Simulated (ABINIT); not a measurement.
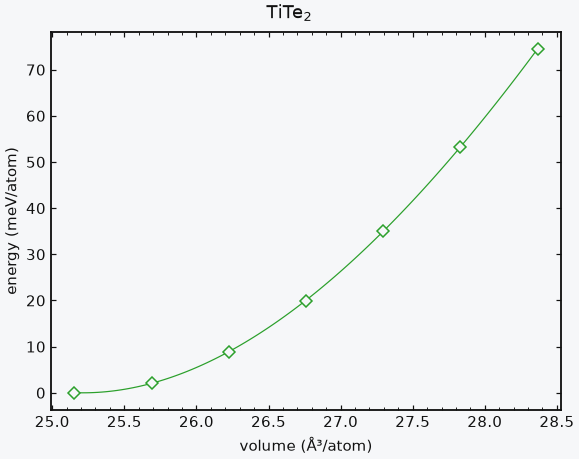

Energy against volume for TiTe₂, space group P-3m1 (No. 164).

A third-order Birch–Murnaghan fit gives V0 = 25.21 Å³/atom, B0 = 75.9 GPa and B′ = 4.8. The energy rises from −0.01 meV/atom at volume 25.15 Å³/atom to 74.42 meV/atom at 28.37 Å³/atom.

Calculation (ABINIT 10.8.3): plane-wave DFT, no spin polarisation; energies at scaled volumes of the given cell, shape and fractions fixed, counted from the fit's minimum, third-order Birch-Murnaghan fit. Level: LDA.

| setting | value |
| --- | --- |
| k mesh | 8×8×4 |
| occupations | Fermi–Dirac |
| smearing width | 0.05 eV |
| potentials | JTH PAW LDA v2.0 |
| wave cutoff | 272.1 eV |
| program settings | ecut fine grid 544.228 eV |

Structure:
```
Te Ti
1.0
     3.77700    0.00000    0.00000
    -1.88850    3.27098    0.00000
     0.00000    0.00000    6.49800
Te Ti
2 1
Direct
  0.33333 0.66667 0.73720
  0.66667 0.33333 0.26280
  0.00000 0.00000 0.00000
```

Caveats: the fit and the printed pressures don't fully agree, or the minimum lies near the end of the range; pressures at fixed basis lie under the slope of the energies; the cutoff is too low for a sound stress, which is left out; shape and atomic fractions are frozen while scaling, which makes layered, chain and framework solids too stiff.

Run time: the LDA equation of state behind this (3 atoms in its input) took 2.4 min on one thread of Arm Neoverse N1. Launch command: `abinit run.abi > log 2>&1`. The host was shared with other jobs.
